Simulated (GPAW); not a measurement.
**K on a Na site in NaTiS2: the K K absorption edge**

What would an atomic-resolution core-loss or X-ray measurement see at and around this defect? System: K on a Na site in NaTiS2.

Method: X-ray absorption from dipole matrix elements to empty bands, plane-wave PAW PBE, in GPAW 26.7.0.

## (1) The starting structure

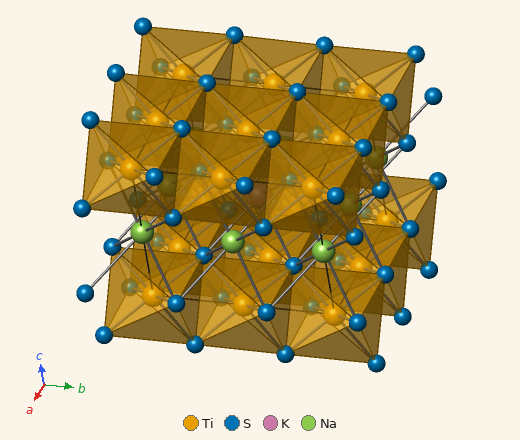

The starting structure, seen slightly off an axis (titanium orange, sulfur blue, potassium pink, sodium green). Some periodic images of atoms are drawn too.

The cell holds 16 atoms: 4 Ti, 8 S, 1 K and 3 Na. Its edges and angles: a = 6.938 Å, b = 6.938 Å, c = 7.944 Å, α = 115.9°, β = 64.1°, γ = 120.0°. It derives from NaTiS2. K on a Na site, neutral, in a 16-site supercell of NaTiS2.

As a file:

```
Ti S K Na
1.0
    -3.46900    6.00848    0.00000
    -3.46900   -6.00848    0.00000
     0.00000    4.00566    6.86000
Ti S K Na
4 8 1 3
Direct
  0.00000 0.00000 0.00000
  0.00000 0.50000 0.00000
  0.50000 0.50000 0.00000
  0.50000 0.00000 0.00000
  0.27400 0.72600 0.17800
  0.27692 0.22836 0.17475
  0.77426 0.23545 0.18289
  0.77699 0.73142 0.17830
  0.72600 0.27400 0.82200
  0.71901 0.76786 0.82185
  0.22637 0.77275 0.81996
  0.22532 0.27443 0.82137
  0.50200 0.50031 0.49461
  0.50000 0.00000 0.50000
  0.00000 0.00000 0.50000
  0.00000 0.50000 0.50000
```

## (2) Relaxation

The cell was built by hand, so its atoms are relaxed first: near-edge features follow bond lengths closely.

Input file relax.py:

```python
import numpy as np
from ase import Atoms
from ase.parallel import parprint, paropen
from gpaw import GPAW, PW, FermiDirac, Mixer, MixerDif, setup_paths
from ase.optimize import BFGS

atoms = Atoms('Ti4S8KNa3',
    cell=[[-3.469, 6.00848425, 0],
     [-3.469, -6.00848425, 0],
     [0, 4.00565617, 6.86]],
    scaled_positions=[[0, 0, 0],
     [0, 0.5, 0],
     [0.5, 0.5, 0],
     [0.5, 0, 0],
     [0.274, 0.726, 0.178],
     [0.2769184, 0.2283622, 0.1747508],
     [0.7742599, 0.2354498, 0.1828909],
     [0.7769893, 0.7314226, 0.1782957],
     [0.726, 0.274, 0.822],
     [0.7190074, 0.7678589, 0.8218549],
     [0.226375, 0.7727457, 0.8199643],
     [0.2253193, 0.2744348, 0.8213672],
     [0.5020046, 0.5003135, 0.4946117],
     [0.5, 0, 0.5],
     [0, 0, 0.5],
     [0, 0.5, 0.5]],
    pbc=True)
atoms.calc = GPAW(legacy_gpaw=True, mode=PW(400), xc='PBE', setups={},
    kpts={'size': (3, 3, 3), 'gamma': True}, occupations=FermiDirac(0.08),
    charge=0, mixer=Mixer(0.1, 5, 50), maxiter=150,
    convergence={'density': 0.0001}, txt='relax.txt')
steps = []
opt = BFGS(atoms, logfile='-')
opt.attach(lambda: steps.append([atoms.get_potential_energy(), float(np.linalg.norm(atoms.get_forces(), axis=1).max())]))
done = opt.run(fmax=0.06, steps=35)
out = dict(done=bool(done), steps=steps, frac=atoms.get_scaled_positions().tolist())
import json
with paropen('out.json', 'w') as f:
    json.dump(out, f)
```

Launch:

```sh
$ OMP_NUM_THREADS=1 mpirun -n 4 gpaw python relax.py
```

Numbers of over 12 decimals in the logs are rounded to 6 here.

What it wrote:

```text
Input parameters:
  convergence: {density: 0.0001}
  kpts: {gamma: True,
         size: (3, 3, 3)}
  maxiter: 150
  mixer: {backend: pulay,
          beta: 0.1,
          method: separate,
          nmaxold: 5,
          weight: 50}
  mode: {ecut: 400.0,
         name: pw}
  occupations: {fixmagmom: False,
                name: fermi-dirac,
                width: 0.08}
  xc: PBE

Initialize ...

[... PAW data sets ...]
[...]
Forces in eV/Ang:
[...]
14 Na   -0.00261   -0.00359   -0.00495
 15 Na   -0.00009   -0.00372   -0.00122
Step     Time          Energy          fmax
BFGS:    0 22:42:05      -83.061220        3.326269
BFGS:    1 22:42:45      -84.031588        2.613256
BFGS:    2 22:43:34      -85.602571        0.308161
BFGS:    3 22:44:08      -85.616068        0.169828
BFGS:    4 22:44:30      -85.619092        0.143771
BFGS:    5 22:44:58      -85.623165        0.059754
[key lines of the parts left out:]
Converged after 9 iterations.
Dipole moment: (0.112617, 0.552528, 0.330237) |e|*Ang
Free energy:    -85.623165
Fermi level: 6.93288
```

Run time: 4 min. Hardware: 4 MPI ranks of Arm Neoverse V2, shared host; peak memory 0.35 GiB.

In 5 steps the energy fell by 2550 meV (energies extrapolated to zero smearing) and the largest force to 0.060 eV/Å. Atom 5 (S; the text counts from 1, the script from 0) is among those that moved most, by 0.24 Å.

## (3) Ground state of the crystal

A plain self-consistent run shows whether there is a gap, which decides the set-up of the core-hole run.

Input file scf.py:

```python
import numpy as np
from ase import Atoms
from ase.parallel import parprint, paropen
from gpaw import GPAW, PW, FermiDirac, Mixer, MixerDif, setup_paths
from gpaw.test import gen
setup_paths.insert(0, '.')
gen('K', name='nch1s', xcname='PBE', corehole=(1, 0, 0), write_xml=True)
from gpaw.mpi import world
world.barrier()

atoms = Atoms('Ti4S8KNa3',
    cell=[[-3.469, 6.00848425, 0],
     [-3.469, -6.00848425, 0],
     [0, 4.00565617, 6.86]],
    scaled_positions=[[0.9992375, 0.0009366, 0.9988317],
     [0.0003749, 0.50133, 0.9996427],
     [0.5001992, 0.5004118, 0.9999746],
     [0.5003824, 0.0004923, 0.0001795],
     [0.2623512, 0.7383416, 0.2134579],
     [0.2578907, 0.2329031, 0.2068468],
     [0.7673905, 0.2347046, 0.2080775],
     [0.7678488, 0.7438251, 0.207513],
     [0.7379188, 0.2624523, 0.7866539],
     [0.7404503, 0.7661921, 0.7913673],
     [0.233236, 0.7678318, 0.7918243],
     [0.2335072, 0.2594647, 0.7910935],
     [0.4999889, 0.5009193, 0.4979364],
     [0.5000225, 0.0005477, 0.5000817],
     [0.0001624, 0.0001879, 0.5000491],
     [0.9999327, 0.5000947, 0.5001568]],
    pbc=True)
atoms.calc = calc = GPAW(legacy_gpaw=True, mode=PW(400), xc='PBE', setups={12: 'nch1s'},
    kpts={'size': (4, 4, 3), 'gamma': True}, occupations=FermiDirac(0.05),
    charge=0, mixer=Mixer(0.1, 5, 50), maxiter=150,
    convergence={'density': 0.0001}, txt='scf.txt')
energy = atoms.get_potential_energy() + calc.get_reference_energy()
ef = calc.get_fermi_level()
out = dict(energy=energy, fermi=ef, forces=atoms.get_forces().tolist())
parprint(f'all-electron energy {energy:.4f} eV, Fermi level {ef:.4f} eV')
ev = np.array([[calc.get_eigenvalues(k, s) for k in range(len(calc.get_ibz_k_points()))] for s in range(calc.get_number_of_spins())])
out['homo'], out['lumo'], out['counts'] = ev[ev < ef].max(), ev[ev > ef].min(), sorted(set((ev < ef).sum((0, 2)).tolist()))
out['filled'] = (ev[:, 0] < ef).sum(1).tolist()
import json
with paropen('out.json', 'w') as f:
    json.dump(out, f)
```

Launch:

```sh
$ OMP_NUM_THREADS=1 mpirun -n 4 gpaw python scf.py
```

What it wrote:

```text
Input parameters:
  convergence: {density: 0.0001}
  kpts: {gamma: True,
         size: (4, 4, 3)}
  maxiter: 150
  mixer: {backend: pulay,
          beta: 0.1,
          method: separate,
          nmaxold: 5,
          weight: 50}
  mode: {ecut: 400.0,
         name: pw}
  occupations: {fixmagmom: False,
                name: fermi-dirac,
                width: 0.05}
  setups: {12: nch1s}
  xc: PBE

Initialize ...

[... PAW data sets ...]

Reference energy: -209395.101400  # eV

Spin-paired calculation

[... convergence settings ...]
Symmetries present (total): 1
  [... symmetry matrices ...]

48 k-points: 4 x 4 x 3 Monkhorst-Pack grid + [1/8,1/8,0.000000]
26 k-points in the irreducible part of the Brillouin zone
       k-points in crystal coordinates                weights
   0:     0.00000000    0.00000000    0.00000000          1/48
   1:     0.00000000    0.00000000    0.33333333          2/48
   2:     0.00000000    0.25000000   -0.33333333          2/48
   3:     0.00000000    0.25000000    0.00000000          2/48
   4:     0.00000000    0.25000000    0.33333333          2/48
   5:     0.00000000    0.50000000    0.00000000          1/48
   6:     0.00000000    0.50000000    0.33333333          2/48
   7:     0.25000000   -0.25000000   -0.33333333          2/48
   8:     0.25000000   -0.25000000    0.00000000          2/48
   9:     0.25000000   -0.25000000    0.33333333          2/48
          ...
  25:     0.50000000    0.50000000    0.33333333          2/48

Wave functions: Plane wave expansion
  Cutoff energy: 400.000 eV
  Number of coefficients (min, max): 5182, 5218
  Pulay-stress correction: 0.000000 eV/Ang^3 (de/decut=0.000000)
  Using FFTW library
  Wavefunction extrapolation:
    Improved wavefunction reuse through dual PAW basis

Occupation numbers: Fermi-Dirac:
  width: 0.0500  # eV

Eigensolver
   Davidson(niter=2)

Densities:
  Coarse grid: 35*35*40 grid
  Fine grid: 70*70*80 grid
  Total Charge: 0.000000

Density mixing:
  Method: separate
  Backend: pulay
  Linear mixing parameter: 0.1
  old densities: 5
  Width of damping distribution: 1.1
  Damping of long wavelength oscillations: 50

[... Hamiltonian set-up ...]
Number of atoms: 16
Number of atomic orbitals: 110
Number of bands in calculation: 80
Number of valence electrons: 126
Bands to converge: occupied

... initialized

Initializing position-dependent things.

Density initialized from atomic densities
Creating initial wave functions:
  80 bands from LCAO basis set

                   Ti

               Ti
                 S
                  Ti
          S        S
            Na      Na
             S
              K        Na
               S

         S        STi

            S

Atomic positions and initial magnetic moments

Positions:
   0 Ti    -3.469604    9.999252    6.851985    ( 0.0000,  0.0000,  0.0000)
   1 Ti    -1.740414    0.994244    6.857549    ( 0.0000,  0.0000,  0.0000)
   2 Ti    -3.471120    4.004277    6.859826    ( 0.0000,  0.0000,  0.0000)
   3 Ti    -1.737534    3.004301    0.001231    ( 0.0000,  0.0000,  0.0000)
   4 S     -3.471403   -2.004942    1.464321    ( 0.0000,  0.0000,  0.0000)
   5 S     -1.702564    0.978695    1.418969    ( 0.0000,  0.0000,  0.0000)
   6 S     -3.476268    4.034122    1.427412    ( 0.0000,  0.0000,  0.0000)
[...]
13 Na    -1.736478    5.004242    3.430560    ( 0.0000,  0.0000,  0.0000)
  14 Na    -0.001215    2.002872    3.430337    ( 0.0000,  0.0000,  0.0000)
  15 Na    -5.203595    5.006725    3.431076    ( 0.0000,  0.0000,  0.0000)

Unit cell:
           periodic     x           y           z      points  spacing
  1. axis:    yes   -3.469000    6.008484    0.000000    35     0.1648
  2. axis:    yes   -3.469000   -6.008484    0.000000    35     0.1648
  3. axis:    yes    0.000000    4.005656    6.860000    40     0.1715

  Lengths:   6.938000   6.938000   7.943858
  Angles:  115.892853  64.107147 120.000000

Effective grid spacing dv^(1/3) = 0.1800

iter:   1   -87.847396
iter:   2   -86.775585   -1.01  -1.22
iter:   3   -85.601563   -1.22  -1.31
iter:   4   -85.550744   -2.33  -1.54
iter:   5   -85.536800   -2.17  -1.56
iter:   6   -85.591957c  -1.98  -1.70
iter:   7   -85.541468c  -2.73  -1.97
iter:   8   -85.542464c  -3.37  -2.65
iter:   9   -85.541685c  -4.49  -2.76
iter:  10   -85.541085c  -5.01  -2.81
iter:  11   -85.540524c  -4.19  -2.88
iter:  12   -85.540469c  -5.13  -3.40
iter:  13   -85.540464c  -5.54  -3.47
iter:  14   -85.540477c  -6.23  -3.56
iter:  15   -85.540458c  -6.13  -3.67
iter:  16   -85.540477c  -6.31  -3.94
iter:  17   -85.540476c  -7.21  -4.28c
iter:  18   -85.540472c  -7.94c -4.35c

Converged after 18 iterations.

Dipole moment: (0.112814, 0.552435, 0.329901) |e|*Ang

Energy contributions relative to reference atoms: (reference = -209395.101400)

Kinetic:       +108.752248
Potential:     -105.154687
External:        +0.000000
XC:             -88.929789
Entropy (-ST):   -0.091739
Local:           -0.162375
SIC:             +0.000000
--------------------------
Free energy:    -85.586342
Extrapolated:   -85.540472

Showing only first 2 kpts
 Kpt  Band  Eigenvalues  Occupancy
  0    61      6.10385    2.00000
  0    62      6.10751    2.00000
  0    63      6.15999    2.00000
  0    64      6.92004    0.54229

  1    61      6.28445    1.99998
  1    62      6.31663    1.99997
  1    63      6.32029    1.99997
  1    64      6.97206    0.23232

Fermi level: 6.87060

No gap
No difference between direct/indirect transitions

Forces in eV/Ang:
  0 Ti   -0.01059    0.02441   -0.00699
  1 Ti    0.01140    0.01134    0.00325
  2 Ti    0.00018   -0.01514   -0.01546
  3 Ti    0.00427   -0.01360   -0.01342
  4 S     0.00142   -0.00299    0.01584
  5 S     0.00244   -0.00515   -0.00173
  6 S     0.01688    0.00541   -0.03752
[...]
13 Na   -0.00829   -0.00898   -0.00107
 14 Na   -0.00259   -0.00362   -0.00479
 15 Na   -0.00008   -0.00386   -0.00128
Scalar-relativistic atomic PBE calculation for K (Potassium, Z=19)
Core hole in 1s state (1s occupation: 2.0)
600 radial gridpoints.
|------------------------------------------------|
|------------------------------------------------|
[... the atom generator's iteration count ...]

Energy contributions:
-------------------------
Kinetic:     +605.575744
XC:           -33.353632
Potential:  -1174.258832
-------------------------
Total:       -602.036720

state      eigenvalue         ekin         rmax
-----------------------------------------------
1s^2.0 :  -129.417635   174.301205        0.053
2s^2.0 :   -12.985900    28.555415        0.318
2p^6.0 :   -10.294302    27.498621        0.263
3s^2.0 :    -1.298661     5.113116        1.077
3p^6.0 :    -0.691375     4.047189        1.156
4s^1.0 :    -0.085214     0.361410        4.167
-----------------------------------------------
(units: Bohr and Hartree)

Generating PAW setup
Kinetic energy of the core from tauc = 573.024806
Cutoffs:
rc(s)=2.120
rc(p)=2.090
rc(d)=1.770
rc(vbar)=2.070
rc(comp)=2.090
rc(nct)=2.120

Kinetic energy of the core states: 570.704967
Charge: 0.0
Core electrons: 10.0
Valence electrons: 9.0
Pseudo-core charge: 0.000515
Shape function alpha=2.289
Pseudo-electron charge 7.285599
state    eigenvalue         norm
--------------------------------
3s(2) :    -1.298661     0.973389
4s(1) :    -0.085214     0.996539
3p(6) :    -0.691375     0.723628
*p    :     0.308625
*d    :     0.000000
--------------------------------

Diagonalizing with gridspacing h=0.050

state   all-electron     PAW
-------------------------------
3s:      -1.298661    -1.299239
3p:      -0.691375    -0.692667
*d:                    0.007875
*f:                    0.052153
-------------------------------
all-electron energy -209480.6419 eV, Fermi level 6.8706 eV
```

Run time: 1.7 min. Hardware: 4 MPI ranks; peak memory 0.37 GiB.

The mesh shows no gap, so the system is treated as a metal and the core electron is put at the Fermi level (neutral cell).

## (4) Reference energy of the cell

The photon energy needs a difference of total energies, so the cell and mesh of the coming hole run are first run without a hole.

Edit scf.py of step 3 so:

```diff
@@ -32,3 +32,3 @@
 atoms.calc = calc = GPAW(legacy_gpaw=True, mode=PW(400), xc='PBE', setups={12: 'nch1s'},
-    kpts={'size': (4, 4, 3), 'gamma': True}, occupations=FermiDirac(0.05),
+    kpts={'size': (3, 3, 2), 'gamma': True}, occupations=FermiDirac(0.1),
     charge=0, mixer=Mixer(0.1, 5, 50), maxiter=150,
```

What it wrote:

```text
Input parameters:
  convergence: {density: 0.0001}
  kpts: {gamma: True,
         size: (3, 3, 2)}
  maxiter: 150
  mixer: {backend: pulay,
          beta: 0.1,
          method: separate,
          nmaxold: 5,
          weight: 50}
  mode: {ecut: 400.0,
         name: pw}
  occupations: {fixmagmom: False,
                name: fermi-dirac,
                width: 0.1}
  setups: {12: nch1s}
  xc: PBE

Initialize ...

[...]
3s(2) :    -1.298661     0.973389
4s(1) :    -0.085214     0.996539
3p(6) :    -0.691375     0.723628
*p    :     0.308625
*d    :     0.000000
--------------------------------

Diagonalizing with gridspacing h=0.050

state   all-electron     PAW
-------------------------------
3s:      -1.298661    -1.299239
3p:      -0.691375    -0.692667
*d:                    0.007875
*f:                    0.052153
-------------------------------
all-electron energy -209480.6167 eV, Fermi level 6.9184 eV
[key lines of the parts left out:]
Converged after 18 iterations.
Dipole moment: (0.112702, 0.552427, 0.330042) |e|*Ang
Free energy:    -85.689913
Fermi level: 6.91838
```

The job ended after 43 s (4 MPI ranks; peak memory 0.27 GiB; 2.9 min of CPU time).

Reference energy: -209480.617 eV with the cores included.

(Part 1 of 3 ends here.)

[Banner, clock and machine lines of the logs are left out without a mark of their own.]

[Logs are printed without paths, hosts, clocks, repeated set-up lines and the standing remarks that a program may print on its own settings, such as how far it seeks lower states.]

[Hosts, paths, dates, database ids (printed as entryN), source tags and the programs' standing remarks are cut or masked in the printed files.]

[Lists of maxima count a maximum above −3 eV only where it reaches 4 % of the highest in the window and stands out from its surroundings by 2 % of it (1.5 % where it reaches 55 %); shoulders and weaker maxima are passed over, and of the rest the first, up to two pre-edge ones and the few strongest are named.]
